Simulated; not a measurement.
# Heat capacity of LiH from its phonons

LiH in the cubic space group Fm3̄m, a = 4.007 Å. The phonons behind the curve were computed with PBE from force constants that density-functional perturbation theory gave on 4 × 4 × 4 wavevectors (a plane-wave cutoff of 420 eV and 12 × 12 × 12 k-points), at the computed lattice constants.

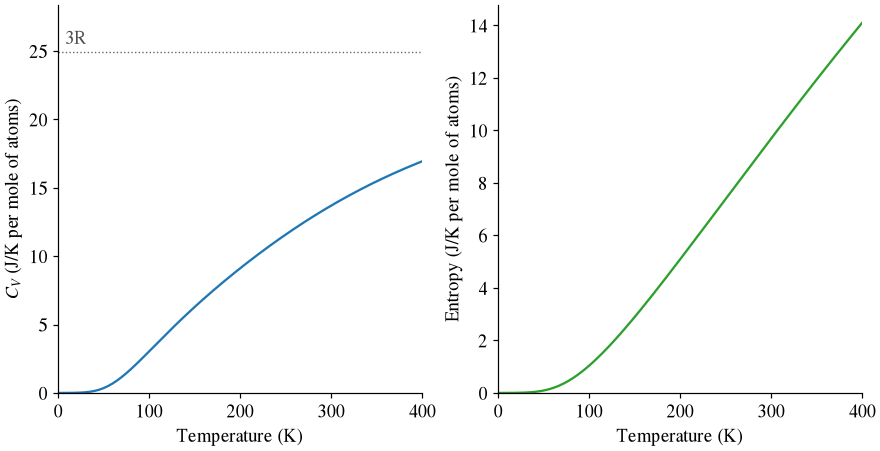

At 300 K the heat capacity is 13.7 J/K per mole of atoms, 55 % of the classical 3R = 24.9. It passes half of the classical value at 270 K. The highest phonon frequency is 1082 cm⁻¹, which corresponds to 1557 K: far below that temperature the stiffest modes are hardly excited. The vibrational entropy at 300 K is 9.7 J/K per mole of atoms. All of this is harmonic, at constant volume.

The run (DFPT phonons, PBE, LiH, 2 atoms, k-mesh 12×12×12, cutoff 420 eV, q-mesh 4×4×4) took 22 s on 4 threads of Arm Neoverse V1, shared host.
